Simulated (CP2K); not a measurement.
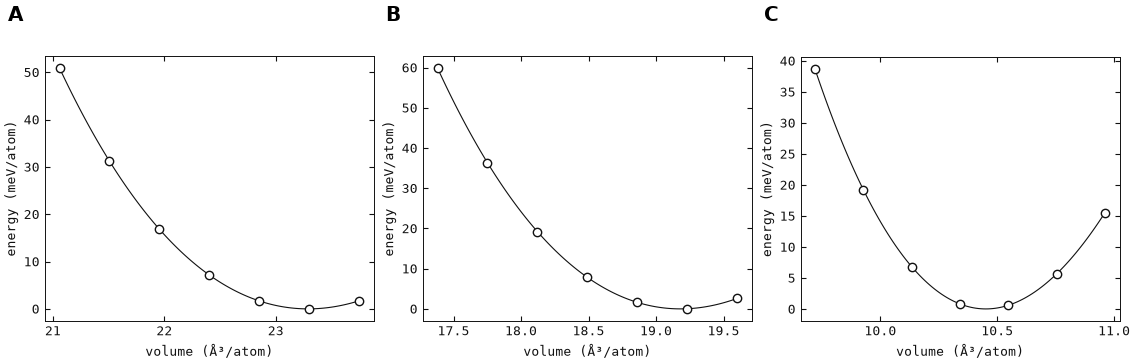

Each panel shows the energy against volume for one of these solids: BiClO, P4/nmm (No. 129); SiC, P6_3mc (No. 186); ZnGeAs₂, I-42d (No. 122).

Computed with CP2K 2026.2: DFT in Gaussian orbitals with a plane-wave density, no spin polarisation; energies at scaled volumes of the given cell, shape and fractions fixed, counted from the fit's minimum, third-order Birch-Murnaghan fit. Level: PBEsol.

### Match the panels to the solids.

A is ZnGeAs₂ (energy from 0.00 meV/atom to 50.86 meV/atom, V0 23.29 Å³/atom, B0 63.1 GPa); B is BiClO (energy from 0.03 meV/atom to 59.84 meV/atom, V0 19.18 Å³/atom, B0 94.6 GPa); C is SiC (energy from 0.59 meV/atom to 38.65 meV/atom, V0 10.45 Å³/atom, B0 216 GPa).

For BiClO, limits of the calculation: spin-orbit coupling left out, heavy elements; shape and atomic fractions are frozen while scaling, which makes layered, chain and framework solids too stiff.

For SiC, limits of the calculation: shape and atomic fractions are frozen while scaling, which makes layered, chain and framework solids too stiff.

For ZnGeAs₂, limits of the calculation: shape and atomic fractions are frozen while scaling, which makes layered, chain and framework solids too stiff.

Timing: 3 timed runs behind this (PBEsol equation of state; inputs of 4 to 8 atoms) needed 2.3 to 6.9 min of wall time each, on 3 to 4 threads of Arm Neoverse V1 or Arm Neoverse V2. The hosts were shared with other jobs, which can slow a run.
